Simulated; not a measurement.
# Counting the atoms in a cell of NaCl

NaCl, tetragonal, space group P4/nmm (No. 129), a = 4.902 Å and c = 3.711 Å. Cell and atoms were relaxed with PBEsol.

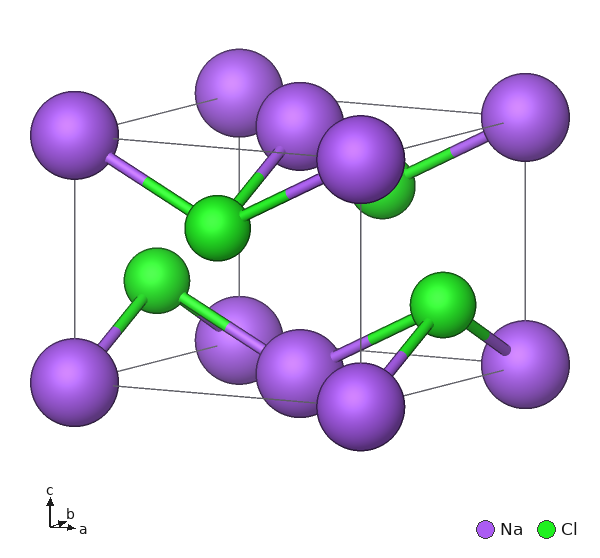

An atom on a face belongs half to this cell, one on an edge a quarter and one at a corner an eighth, since the neighbouring cells share it. That gives:

| element | place | drawn | share of each | atoms |
| --- | --- | --- | --- | --- |
| Na | at a corner | 8 | 1/8 | 1 |
| Na | on a face | 2 | 1/2 | 1 |
| Cl | on a face | 4 | 1/2 | 2 |

So the cell holds 2 Na and 2 Cl, which is two formula units of NaCl.

Its volume is 89.15 Å³ and the atoms in it weigh 116.88 u, so the density is 116.88 × 1.6605 / 89.15 = 2.18 g/cm³.

This is not the usual form of NaCl, which has the space group Fm3̄m.

Run time: 3.9 s on 4 threads of Arm Neoverse V1, shared host (cell relaxation, PBEsol, NaCl, 4 atoms, k-mesh 6×6×6, cutoff 420 eV).
